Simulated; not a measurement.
# Rh: phonon dispersion

Rhodium (Rh, space group Fm3̄m, No. 225); a = 3.780 Å. Frequencies computed with PBEsol by linear response on a 4 × 4 × 4 mesh of wavevectors (a plane-wave cutoff of 420 eV and 20 × 20 × 20 k-points), at the computed lattice constants.

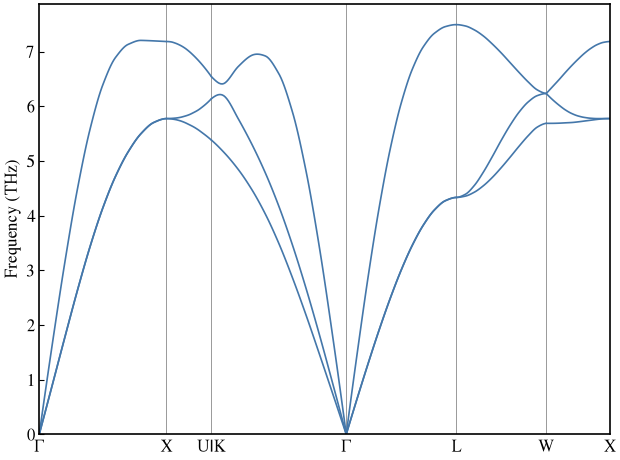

One atom in the primitive cell leaves just the three acoustic branches. The slopes of the acoustic branches next to Γ give speeds of sound towards X of 3.3 km/s for the two transverse waves and 6.1 km/s for the longitudinal one. Along Γ–X, for example, the two lowest branches coincide: they are the transverse acoustic pair, which reaches 5.77 THz at X.

```
point  frequencies (THz)
    Γ          0.00 (3×)
    X    5.77 (2×), 7.18
 U, K   5.38, 6.14, 6.54
    L    4.33 (2×), 7.49
    W    5.69, 6.23 (2×)
```

Measured cost: 2.5 min on 4 threads of Arm Neoverse V1, shared host (DFPT phonons, PBEsol, Rh, 1 atom, k-mesh 20×20×20, cutoff 420 eV, q-mesh 4×4×4).
